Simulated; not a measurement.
**The cluster AsS₃: structure and electronic state**

What does the cluster AsS₃ look like as a doublet, and where do its frontier electrons sit?

Method: UKS PBE0-D4/def2-TZVP; program: unnamed code, Gaussian basis.

Plan: a search for the lowest solution at PBE0-D4/def2-SVP; a single point at PBE0-D4/def2-TZVP.

## (1) The structure

The doublet was relaxed beforehand with B3LYP-D4/def2-SVP. At that level it is the lowest of the isomers that a small search found.

4 atoms, charge 0, spin multiplicity 2.

Atoms are counted from 1 here; the program's logs count them from 0.

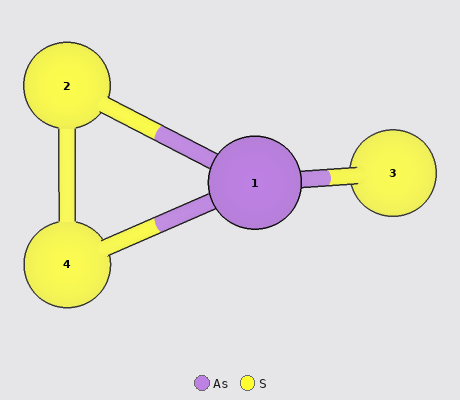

The geometry (arsenic purple, sulfur yellow); atoms are numbered from 1 in the order of the file.

Bonds by kind at the end (by distance):

```csv
bond,count,shortest (Å),longest (Å)
As–S,3,2.033,2.573
S–S,1,2.011,2.011
```

## (2) Searching for the lowest solution, PBE0-D4/def2-SVP

start.molden holds the orbitals of an earlier run on this state, given as this run's starting guess.

Input file in.yaml:

```yaml
crystal:
  periodic: [false, false, false]
  atoms:
    - {symbol: As, position_ang: [-0.996444, -0.131461, -0.441688]}
    - {symbol: S, position_ang: [0.668795, 1.511097, 0.630755]}
    - {symbol: S, position_ang: [-1.147331, -1.820218, 0.679507]}
    - {symbol: S, position_ang: [1.474980, 0.440582, -0.868574]}
basis:
  gaussian: {orbitals: def2-SVP, initial_orbitals: start.molden}
magnetization: {spin_polarized: true, initial_magnetization: 1}
hamiltonian: {xc: pbe0, dispersion: d4}
output: {orbitals: {seedname: orbitals}}
```

Launch:

```console
$ dft run in.yaml --threads 4 --pin off --events-out ev --progress --plain --max-ram 3916MiB
```

Output:

```text
Functional definition: PBE0
  name "PBE0"
  cite "Adamo & Barone, J. Chem. Phys. 110, 6158 (1999) doi:10.1063/1.478522"
  cite "Perdew, Burke & Ernzerhof, Phys. Rev. Lett. 77, 3865 (1996) doi:10.1103/PhysRevLett.77.3865"
  parent pbe
  parameter a = 0.25
  parameter kappa = 0.804
  parameter beta = 0.06672455060314922
  exchange = (1 - a)*pbe_x(kappa = kappa, mu = beta*pi^2/3) + a*exact_x
  correlation = pbe_c(beta = beta)
790 factors; integrals over basis functions are off by at most 7.8e-4 eV
mean field evaluation 1: about -93285.5630 eV, gradient 4.1e1 eV
mean field evaluation 2: about -93298.0898 eV, gradient 1.8e1 eV
mean field evaluation 4: about -93310.7578 eV, gradient 4.1e0 eV
mean field evaluation 8: about -93311.3498 eV, gradient 5.5e-3 eV
mean field evaluation 16: about -93311.3319 eV, gradient 4.6e-1 eV
mean field evaluation 32: about -93310.7306 eV, gradient 3.6e0 eV
mean field -93311.34975858 eV, -3429.1288549232 hartree, gradient 3.1e-5 eV, S^2 0.756965; 3 other end points of the search recorded, 0 dependent functions left out
reference -93311.34977443 eV, -3429.1288555058 hartree; 41, 40 occupied and 45, 46 virtual orbitals, 790 factors
Total energy: -93311.52687514 eV, -3429.1353638367 hartree
```

It took 3 s on 4 threads of Arm Neoverse V1, shared host.

Report: HOMO -6.98 eV, LUMO -4.24 eV (over both spins); ⟨S²⟩ 0.757 (pure: 0.75).

## (3) Single point, PBE0-D4/def2-TZVP

Changes to in.yaml since step 2:

```diff
@@ -8,5 +8,6 @@
 basis:
-  gaussian: {orbitals: def2-SVP, initial_orbitals: start.molden}
+  gaussian: {orbitals: def2-TZVP, initial_orbitals: start.molden}
 magnetization: {spin_polarized: true, initial_magnetization: 1}
 hamiltonian: {xc: pbe0, dispersion: d4}
+scf: {omitted_lower_state_checks: [starts]}
 output: {orbitals: {seedname: orbitals}}
```

The command is unchanged.

Output:

```text
Functional definition: PBE0
  name "PBE0"
  cite "Adamo & Barone, J. Chem. Phys. 110, 6158 (1999) doi:10.1063/1.478522"
  cite "Perdew, Burke & Ernzerhof, Phys. Rev. Lett. 77, 3865 (1996) doi:10.1103/PhysRevLett.77.3865"
  parent pbe
  parameter a = 0.25
  parameter kappa = 0.804
  parameter beta = 0.06672455060314922
  exchange = (1 - a)*pbe_x(kappa = kappa, mu = beta*pi^2/3) + a*exact_x
  correlation = pbe_c(beta = beta)
these checks for a lower state are left out or cut short: starts
1236 factors; their error is unknown
mean field evaluation 1: about -93327.4690 eV, gradient 1.3e2 eV
mean field evaluation 2: about -93329.9078 eV, gradient 3.8e0 eV
mean field evaluation 4: about -93330.3107 eV, gradient 3.0e-1 eV
mean field evaluation 8: about -93330.3109 eV, gradient 1.7e-5 eV
mean field -93330.31093977 eV, -3429.8256654795 hartree, gradient 1.7e-5 eV, S^2 0.759684; 0 other end points of the search recorded, 0 dependent functions left out
reference -93330.31096242 eV, -3429.8256663120 hartree; 41, 40 occupied and 118, 119 virtual orbitals, 1236 factors
Total energy: -93330.48806312 eV, -3429.8321746429 hartree
Checks for a lower state left out: starts
```

It took 4.5 s on 4 threads of Arm Neoverse V1, shared host; peak memory 0.62 GiB.

From the report: HOMO -7.01 eV, LUMO -4.26 eV (over both spins); ⟨S²⟩ 0.760 (pure: 0.75).

Mulliken charges, from this run's orbitals:

| atom | value (e) |
| --- | --- |
| As1 | 0.40 |
| S2 | -0.05 |
| S3 | -0.30 |
| S4 | -0.05 |

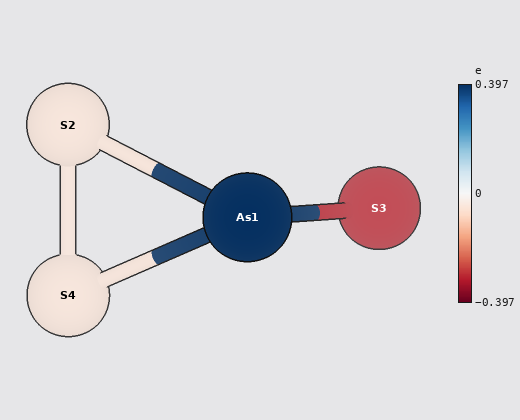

Mulliken charges, from this run's orbitals, as colours on the atoms.

Mulliken spin populations:

```csv
atom,value (e)
As1,-0.03
S2,0.53
S3,-0.03
S4,0.53
```

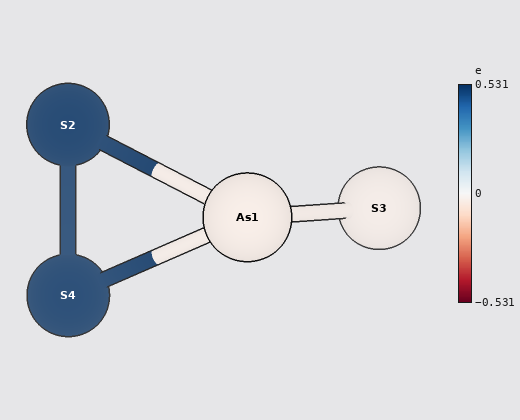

Mulliken spin populations, as colours on the atoms.

Largest Mayer bond orders: As1–S3 2.04; S2–S4 1.59; As1–S2 0.59; As1–S4 0.59.

## (4) Results

| quantity | value |
| --- | --- |
| point group | Cs |
| commonest bond | As–S, 3 of mean length 2.393 Å |
| HOMO, LUMO at PBE0-D4/def2-TZVP (over both spins) | -7.01, -4.26 eV |
| ⟨S²⟩ | 0.760 |

What this shows: No usable vibrations, so a minimum isn't proven. Whether this spin is the lowest isn't tested here.
